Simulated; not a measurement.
## Single-point calculation of FeNiGe (charge −0.2)

- system: FeNiGe (P6₃/mmc, 6 atoms in the cell, total charge −0.2)
- method: DFT PBE, scalar-relativistic, plane waves, PAW, spin-polarised

The structure derives from a Materials Project entry. Figures and captions count atoms from 1; the log counts them from 0 in places.

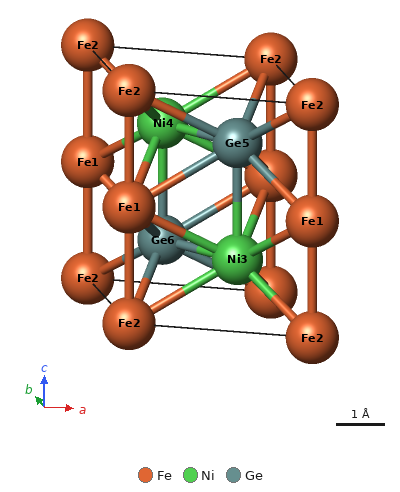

*The structure as given in the input (ball-and-stick view of the cell of the calculation, seen slightly off an axis; atoms are numbered from 1 in the order of the input). An atom can appear more than once, as a periodic image.*

Near neighbours in the periodic cell (some may lie outside the picture): Fe has 2 Fe at 2.54 Å, 6 Ge at 2.67 Å and 6 Ni at 2.67 Å; Ni has 6 Fe at 2.67 Å and 5 Ge at 2.35 to 2.54 Å; Ge has 6 Fe at 2.67 Å and 5 Ni at 2.35 to 2.54 Å.

Input
```yaml
crystal:
  lattice:
    - [4.0688679772, 0.0, 0.0]
    - [-2.0344339886, 3.5237430329, 0.0]
    - [0.0, 0.0, 5.083279]
  atoms:
    - { symbol: Fe, position: [0.0, 0.0, 0.5], spin: 2.3 }
    - { symbol: Fe, position: [0.0, 0.0, 0.0], spin: 2.3 }
    - { symbol: Ni, position: [0.66666667, 0.33333333, 0.25], spin: 0.11 }
    - { symbol: Ni, position: [0.33333333, 0.66666667, 0.75], spin: 0.11 }
    - { symbol: Ge, position: [0.66666667, 0.33333333, 0.75], spin: -0.04 }
    - { symbol: Ge, position: [0.33333333, 0.66666667, 0.25], spin: -0.04 }
magnetization:
  spin_polarized: true
total_charge: -0.2
basis:
  ecutwfc: 420
  fft_grid_basis: typed
kpoints:
  mp_grid: { grid: [9, 9, 8] }
hamiltonian:
  xc: pbe
  pseudopotentials: { kind: paw }
scf:
  occupations: { method: gaussian, width: 0.05 }
output:
  forces: true
  stress: true
  eigenvalues: true
  bader: true
  write_density: true
  volumetric_format: npy
  populations: true
```

Hardware: 2 threads of Arm Neoverse N1, 98 GiB of memory available, shared host.

Launched with:
```bash
dft run input.yaml --threads 2 --pin off --max-ram 4096MiB --backend cpu --events-out ev --progress --plain --runs-dir out
```

Log
```
Engine: dft, aarch64-unknown-linux-gnu
Pseudopotentials: kind: paw
Pseudopotential: Fe, paw, valence charge 16, recommended cutoff 420 eV (normal), Fe.paw
Pseudopotential: Ni, paw, valence charge 18, recommended cutoff 420 eV (normal), Ni.paw
Pseudopotential: Ge, paw, valence charge 14, recommended cutoff 420 eV (normal), Ge.paw
Functional definition: PBE
  parameter kappa = 0.804
  parameter beta = 0.06672455060314922
  exchange = pbe_x(kappa = kappa, mu = beta*pi^2/3)
  correlation = pbe_c(beta = beta)
Crystal: 6 atoms, lattice volume = 72.882 Å³
Basis set: ecut = 420 eV, 1397 PW (Γ), exchange–correlation on 60×60×72 points (8 copies of the dense FFT grid, shifted against one another)
Bands: 61, of which v1, the nominal top of the filled ones, is band 48 counted from 1 (47 counted from 0)
Symmetry: 24 space group operations
Space group: P63/mmc (ITA 194), of the structure as read, at distance tolerance 4.2e-5 Å
Magnetic group: BNS 194.263 (UNI 1493), of the structure as read, at distance tolerance 4.2e-5 Å
k-points: 60 of 648
Non-local potential: Fe, projectors of the file, l = 0: 3, l = 1: 2, l = 2: 3, l = 3: 1
Non-local potential: Ni, projectors of the file, l = 0: 3, l = 1: 2, l = 2: 3, l = 3: 1
Non-local potential: Ge, projectors of the file, l = 0: 2, l = 1: 2, l = 2: 3, l = 3: 1
PAW form: soft (Blöchl's): semilocal exchange-correlation on the pseudo side does not see the compensation charge
PAW one-centre angular grid: Fe, 590 points (default); XC on 64 Gauss nodes
PAW one-centre angular grid: Ni, 590 points (default); XC on 64 Gauss nodes
PAW one-centre angular grid: Ge, 590 points (default); XC on 64 Gauss nodes
Initial density: superposition of atomic densities (chi_scale 0.1, normalization cell)
Starting moments: Σ|m| = 4.9 μB on 6 of 6 sites
Initial wavefunctions: pseudopotential atomic-orbital guess
Functional: x = pbe(κ = 0.804, μ = 0.2195149727645171), c = pbe(β = 0.06672455060314922)
iter 1 solved again at ethr=2.20e-3 eV; its pass at ethr=3.10e-3 eV (dr2=2.12e0 eV) is discarded
SCF iter   1: F=—  HF=-29220.062690 eV  |F-HF|=—  |Δ(HF+E_count)|=         —  Δρ=4.67e-2 (↑2.27e-2 ↓4.67e-2)  dr2=2.13e0  dr2_m=1.83e-1  M=4.641 μB ∫|m|=5.106 μB  β_m=0.30  ethr=2.20e-3  ⟨swp⟩=1.4  Hψ=31829  notcnv=0
Mixer restart at iter 1: flushing history
preconditioner: auto → Kerker (q_TF=auto, 2.857 Å⁻¹)  [metal: Δε(μ)=0.010 eV  Ē_g=14.124 eV  σ=0.050 eV  W_gap=0.11  n_scr=22 (ndim 8)  ℏωp=34.9 eV  f_vac=0.000  D(μ)=6.83/eV (n_scr^D=96)]
spin=Collinear: Kerker preconditioning applied to the charge; magnetization (m = ρ↑ − ρ↓) channel mixes plain (no charge-response kernel on spin).
SCF iter   2: F=—  HF=-29222.079484 eV  |F-HF|=—  |Δ(HF+E_count)|=    2.02e0  Δρ=2.69e-2 (↑2.30e-2 ↓2.69e-2)  dr2=1.08e0  dr2_m=1.69e-1  M=4.744 μB ∫|m|=5.259 μB  β_m=0.38  ethr=2.20e-3  ⟨swp⟩=2.4  Hψ=10668  notcnv=0
SCF iter   3: F=—  HF=-29224.801174 eV  |F-HF|=—  |Δ(HF+E_count)|=    2.72e0  Δρ=1.83e-2 (↑1.83e-2 ↓1.72e-2)  dr2=7.03e-1  dr2_m=7.68e-2  M=4.678 μB ∫|m|=5.240 μB  β_m=0.62  ethr=1.12e-3  ⟨swp⟩=2.0  Hψ=9362  notcnv=0  defer=576
SCF iter   4: F=—  HF=-29227.571679 eV  |F-HF|=—  |Δ(HF+E_count)|=    2.77e0  Δρ=2.34e-2 (↑1.80e-2 ↓2.34e-2)  dr2=1.01e0  dr2_m=7.70e-3  M=4.442 μB ∫|m|=5.108 μB  β_m=0.61  ethr=7.30e-4  ⟨swp⟩=2.9  Hψ=11305  notcnv=0  defer=643
SCF iter   5: F=—  HF=-29227.733841 eV  |F-HF|=—  |Δ(HF+E_count)|=   1.62e-1  Δρ=6.42e-3 (↑5.92e-3 ↓6.42e-3)  dr2=1.32e-1  dr2_m=1.81e-3  M=4.429 μB ∫|m|=5.098 μB  β_m=0.66  ethr=7.30e-4  ⟨swp⟩=2.7  Hψ=11199  notcnv=0  defer=657
SCF iter   6: F=—  HF=-29227.708722 eV  |F-HF|=—  |Δ(HF+E_count)|=   2.51e-2  Δρ=4.58e-3 (↑3.53e-3 ↓4.58e-3)  dr2=2.25e-2  dr2_m=2.87e-4  M=4.394 μB ∫|m|=5.063 μB  β_m=0.83  ethr=1.38e-4  ⟨swp⟩=2.4  Hψ=10832  notcnv=0  defer=656
SCF iter   7: F=—  HF=-29227.719684 eV  |F-HF|=—  |Δ(HF+E_count)|=   1.10e-2  Δρ=2.86e-3 (↑2.47e-3 ↓2.86e-3)  dr2=1.19e-2  dr2_m=4.13e-5  M=4.414 μB ∫|m|=5.085 μB  β_m=0.79  ethr=2.34e-5  ⟨swp⟩=2.0  Hψ=13146  notcnv=0  defer=653
SCF iter   8: F=—  HF=-29227.719973 eV  |F-HF|=—  |Δ(HF+E_count)|=   2.88e-4  Δρ=1.01e-3 (↑1.01e-3 ↓9.39e-4)  dr2=1.85e-3  dr2_m=1.00e-5  M=4.422 μB ∫|m|=5.097 μB  β_m=0.83  ethr=1.24e-5  ⟨swp⟩=2.0  Hψ=11543  notcnv=0  defer=653
SCF iter   9: F=—  HF=-29227.720443 eV  |F-HF|=—  |Δ(HF+E_count)|=   4.70e-4  Δρ=1.88e-4 (↑1.88e-4 ↓1.56e-4)  dr2=8.17e-5  dr2_m=1.47e-6  M=4.426 μB ∫|m|=5.101 μB  β_m=0.91  ethr=1.93e-6  ⟨swp⟩=2.0  Hψ=9305  notcnv=0  defer=653
SCF iter  10: F=—  HF=-29227.720447 eV  |F-HF|=—  |Δ(HF+E_count)|=   4.51e-6  Δρ=7.88e-5 (↑6.35e-5 ↓7.88e-5)  dr2=1.01e-5  dr2_m=6.73e-8  M=4.426 μB ∫|m|=5.102 μB  β_m=0.96  ethr=8.49e-8  ⟨swp⟩=2.0  Hψ=9349  notcnv=0  defer=653
SCF iter  11: F=—  HF=-29227.720451 eV  |F-HF|=—  |Δ(HF+E_count)|=   3.14e-6  Δρ=6.34e-5 (↑3.20e-5 ↓6.34e-5)  dr2=5.26e-6  dr2_m=2.49e-7  M=4.426 μB ∫|m|=5.101 μB  β_m=0.98  ethr=1.05e-8  ⟨swp⟩=2.0  Hψ=9837  notcnv=0  defer=653
SCF iter  12: F=—  HF=-29227.720451 eV  |F-HF|=—  |Δ(HF+E_count)|=   5.78e-7  Δρ=3.10e-5 (↑2.78e-5 ↓3.10e-5)  dr2=1.89e-6  dr2_m=7.28e-9  M=4.426 μB ∫|m|=5.101 μB  β_m=0.82  ethr=5.47e-9  ⟨swp⟩=2.0  Hψ=8590  notcnv=0  defer=653
SCF iter  13: F=—  HF=-29227.720451 eV  |F-HF|=—  |Δ(HF+E_count)|=   2.63e-7  Δρ=1.14e-5 (↑1.10e-5 ↓1.14e-5)  dr2=2.54e-7  dr2_m=3.33e-9  M=4.426 μB ∫|m|=5.101 μB  β_m=0.76  ethr=1.96e-9  ⟨swp⟩=2.1  Hψ=10856  notcnv=0  defer=653
SCF iter  14: F=—  HF=-29227.720451 eV  |F-HF|=—  |Δ(HF+E_count)|=   3.18e-8  Δρ=1.67e-6 (↑1.67e-6 ↓1.14e-6)  dr2=3.72e-9  dr2_m=3.00e-10  M=4.426 μB ∫|m|=5.101 μB  β_m=0.88  ethr=2.64e-10  ⟨swp⟩=2.0  Hψ=9256  notcnv=0  defer=653
SCF iter  15: F=-29227.720451 eV  HF=-29227.720451 eV  |F-HF|=9.59e-9  |Δ(HF+E_count)|=   1.31e-9  Δρ=2.15e-6 (↑1.71e-6 ↓2.15e-6)  dr2=9.06e-9  dr2_m=4.21e-11  M=4.426 μB ∫|m|=5.101 μB  ethr=3.87e-12  ⟨swp⟩=6.9  Hψ=28220  notcnv=0
SCF 1 converged in 15 iterations: F = -29227.720451 eV  dr2 = 9.06e-9
  greatest PAW one-centre occupation: 1.002 electrons in one spin orbital (limit 2), on the Fe atom at site 0 (counted from 0), in its partial waves of l = 1
```

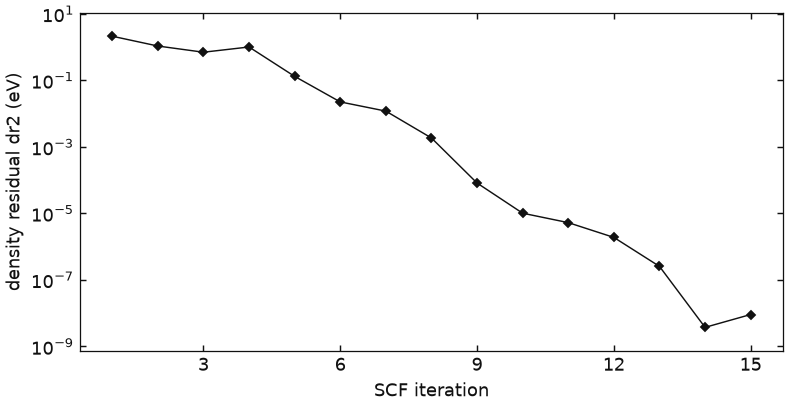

*Convergence of the self-consistent field: density residual dr2 against the SCF iteration.*

The residual comes down, with one marked jump up, by a factor of about 2.5, at step 15.

```
SCF converged after 15 iterations
Magnetization: 4.4258 μB (50.3129 up, 45.8871 down)
Absolute magnetization: 5.1156 μB (∫|ρ↑−ρ↓|, with the PAW one-centre terms)
Spin contamination: 0.2632 ħ² per cell (⟨S²⟩ above its minimum at these occupations)
Per-site moments (μB) at R_I (Å): [(2.2254416275510103, 1.04842629375), (2.22544162755101, 1.04842629375), (0.09361667615908695, 0.9690293340475278), (0.09361667615908696, 0.9690293340475278), (-0.04203762237564486, 0.9690293340475278), (-0.042037622375644755, 0.9690293340475278)]
Free energy (F): -29227.720451 eV
Harris-Foulkes:  -29227.720451 eV  (|F-HF|=9.59e-9)
Internal energy: -29227.713466 eV  (E = F + TS)
E sigma→0 (E₀):  -29227.716958 eV
Entropy (-TS):   -0.006985 eV (-1.164 meV/atom)
Fermi energy:    17.710394 eV
--- Per-component energies (eV) ---
  E_band       = -1108.055968
  E_kinetic    = 1501.044056
  E_local      = -15255.739211  (includes V_loc(G=0)·N_el)
  E_nonlocal   = 2562.634348
  E_hartree    = 6519.881456
  E_xc         = -560.304660
  E_vxc        = -656.905335  (∫ρ·V_xc dr)
  E_paw        = -10046.129426  (= ΣΔE_a)
  E_vpaw       = -2298.860822  (= ΣTr[D̂ρ^β])
  E_aug_tail   = 0.003651  (compensation charges beyond the density's cutoff)
  E_ewald      = -13949.103681
  E_smearing   = -0.006985  (= −TS)
  E_closure    = 0.000000  (closes the sum)
  E_deformation_potential = -5.188618  (in the stress; not in F)
  Σ components = -29227.720451   (vs F -29227.720451, Δ=0.00e0)
--- Forces (eV/Å), atoms counted from 1 ---
  atom   1  Fe    -0.00000000     0.00000000    -0.00000000
  atom   2  Fe    -0.00000000     0.00000000     0.00000000
  atom   3  Ni     0.00000000     0.00000000     0.00000000
  atom   4  Ni     0.00000000    -0.00000000    -0.00000000
  atom   5  Ge     0.00000000     0.00000000     0.00000000
  atom   6  Ge    -0.00000000    -0.00000000    -0.00000000
  max |Σ_I F_I| component: 9.25e-18 eV/Å
--- Stress (GPa, compression-positive) ---
       -1.273207       0.000000       0.000000
        0.000000      -1.273207      -0.000000
        0.000000      -0.000000      -1.461845
  P = ⅓ Tr σ = -1.3361 GPa (-13.361 kbar)
--- Band table (eV; the first three rows and the last of 120) ---
  k-point 0 ↑: bands = ["-85.7917", "-85.7914", "-70.5437", "-70.5213", "-46.2590", "-46.2590", "-46.2580", "-46.2580", "-46.1243", "-46.1211", "-36.7114", "-36.6134", "-36.6134", "-36.5927", "-36.5927", "-36.5102", "-7.1799", "-7.1714", "-7.1568", "-7.1568", "-7.1284", "-7.1284", "-7.1165", "-7.1165", "-7.1155", "-7.1155", "4.9442", "8.8791", "11.4691", "12.5644", "12.5644", "13.8512", "13.9959", "13.9959", "14.0885", "14.0885", "14.1923", "14.1923", "15.6722", "15.6722", "15.8906", "15.9950", "15.9950", "16.1140", "16.1140", "16.5581", "16.8124", "16.8124", "17.8388", "19.3656", "20.1914", "20.1914", "20.2389", "20.2389", "20.4931", "21.8142", "21.8142", "21.9051", "26.1376", "26.1376", "26.6939"]
  k-point 1 ↑: bands = ["-85.7916", "-85.7914", "-70.5429", "-70.5221", "-46.2590", "-46.2590", "-46.2580", "-46.2580", "-46.1242", "-46.1212", "-36.7038", "-36.6126", "-36.6126", "-36.5935", "-36.5935", "-36.5180", "-7.1791", "-7.1713", "-7.1560", "-7.1560", "-7.1304", "-7.1304", "-7.1155", "-7.1155", "-7.1152", "-7.1152", "5.0337", "8.5355", "11.7700", "12.5930", "12.5930", "13.7840", "13.7840", "13.8946", "14.2066", "14.2066", "14.2459", "14.2459", "15.7135", "15.7135", "15.8267", "15.9970", "15.9970", "16.1146", "16.1146", "16.5600", "16.7711", "16.7711", "17.9263", "19.4444", "20.0784", "20.2197", "20.2197", "20.3372", "20.3372", "21.7266", "21.7266", "22.3489", "25.2680", "25.2680", "26.3186"]
  k-point 2 ↑: bands = ["-85.7916", "-85.7914", "-70.5404", "-70.5246", "-46.2589", "-46.2589", "-46.2582", "-46.2582", "-46.1239", "-46.1216", "-36.6821", "-36.6103", "-36.6103", "-36.5957", "-36.5957", "-36.5399", "-7.1771", "-7.1711", "-7.1537", "-7.1537", "-7.1349", "-7.1349", "-7.1145", "-7.1145", "-7.1139", "-7.1139", "5.2995", "7.8134", "12.3804", "12.6785", "12.6785", "13.5117", "13.5117", "13.9747", "14.2476", "14.2476", "14.3622", "14.3622", "15.6770", "15.8264", "15.8264", "16.0045", "16.0045", "16.1188", "16.1188", "16.4379", "16.6541", "16.6541", "18.2140", "19.4782", "19.7894", "20.3050", "20.3050", "20.5899", "20.5899", "21.5567", "21.5567", "22.9912", "24.1207", "24.1207", "25.6472"]
  k-point 59 ↓: bands = ["-85.6525", "-85.6525", "-67.9977", "-67.9977", "-46.1225", "-46.1225", "-46.1224", "-46.1224", "-45.9924", "-45.9924", "-34.1368", "-34.1368", "-34.1365", "-34.1365", "-34.1161", "-34.1161", "-7.1827", "-7.1827", "-7.1543", "-7.1543", "-7.1505", "-7.1505", "-7.1313", "-7.1313", "-7.1300", "-7.1300", "8.0807", "8.0807", "11.2280", "11.2280", "12.3301", "12.3301", "14.2662", "14.2662", "15.0804", "15.0804", "15.3969", "15.3969", "15.7446", "15.7446", "15.8974", "15.8974", "17.2091", "17.2091", "17.5283", "17.5283", "17.5670", "17.5670", "18.1861", "18.1861", "18.7688", "18.7688", "23.1351", "23.1351", "23.8807", "23.8807", "25.5698", "25.5698", "26.4253", "26.4253", "26.9927"]
--- Löwdin populations: 6 sites ---
  site symbol       q [e]    m [muB]
     0     Fe     15.5486     2.2641
     1     Fe     15.5486     2.2641
     2     Ni     17.5527     0.0915
     3     Ni     17.5527     0.0915
     4     Ge     14.6474    -0.1076
     5     Ge     14.6474    -0.1076
  spilling = 0.007304 (of n_electrons = 96.200000)
--- Bader charges: 6 sites ---
  site symbol  charge [e]  shift [e]    m [muB]
     0     Fe      0.2630     0.0003     2.2551
     1     Fe      0.2630     0.0003     2.2551
     2     Ni     -0.3082     0.0032     0.0517
     3     Ni     -0.3082     0.0032     0.0517
     4     Ge     -0.0548     0.0029    -0.0939
     5     Ge     -0.0548     0.0029    -0.0939
  estimated error of the sums over rays = 5.1e-4 e
```

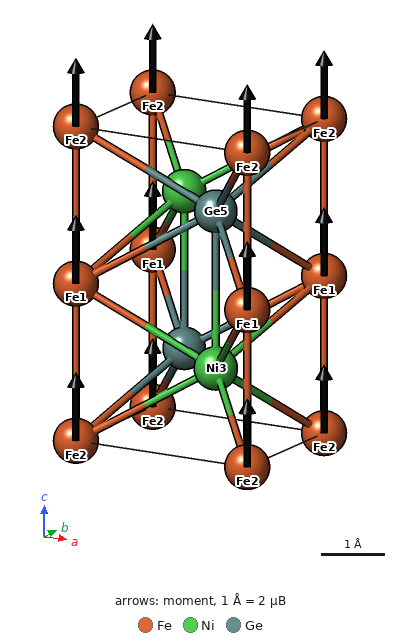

*Magnetic moments of the sites as black arrows (ball-and-stick view of the cell of the calculation, seen slightly off an axis; atoms are numbered from 1 in the order of the input); small moments hardly show. The run is collinear, so the axis drawn is arbitrary.*

Site moments: Fe1, Fe2 (2.23 μB); Ni3, Ni4 (0.09 μB). They are counted near the atoms and needn't add up to the moment of the cell.

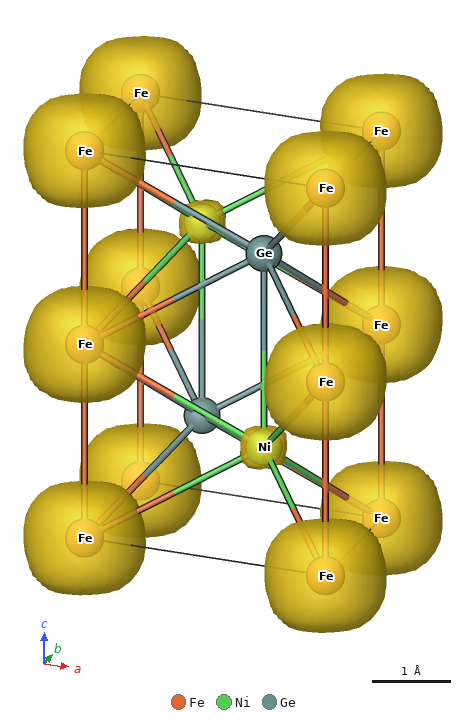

*Isosurface of the spin density at +0.2 e/Å³ (yellow), seen slightly off an axis. Sticks mark near contacts. The outline is the cell set on symmetry axes.*

The cell of the calculation (6 atoms) carries 4.4 μB net. In a PAW calculation such maps are meaningful between the atoms, not at the nuclei.

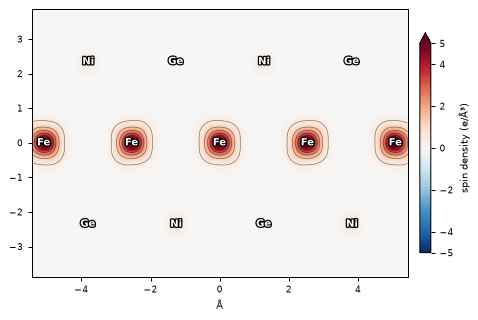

*Spin density (up minus down) on the (110) plane of the conventional cell.*

The section cuts through Fe, Ni and Ge sites. The cell of the calculation (6 atoms) carries 4.4 μB net.

Key numbers

```json
{"quantity": "outcome", "value": "converged"}
{"quantity": "space group (tolerance 0.01 Å)", "value": "P6₃/mmc (194)"}
{"quantity": "electrons treated", "value": "96.200"}
{"quantity": "free energy", "value": "−29227.7205 eV"}
{"quantity": "Fermi energy", "value": "17.710 eV"}
{"quantity": "gap on the k-point mesh", "value": "none (metallic)"}
{"quantity": "net moment of the cell", "value": "4.43 μB"}
{"quantity": "integrated absolute moment", "value": "5.12 μB"}
{"quantity": "pressure", "value": "−1.34 GPa"}
{"quantity": "largest force (length of the vector)", "value": "under 0.001 eV/Å"}
{"quantity": "wall time", "value": "1.7 min (CPU time 3.4 min)"}
{"quantity": "peak memory", "value": "0.75 GiB"}
```

The cell is charged and computed with a neutralising background, so its energy and pressure depend on the cell and aren't those of a real crystal.
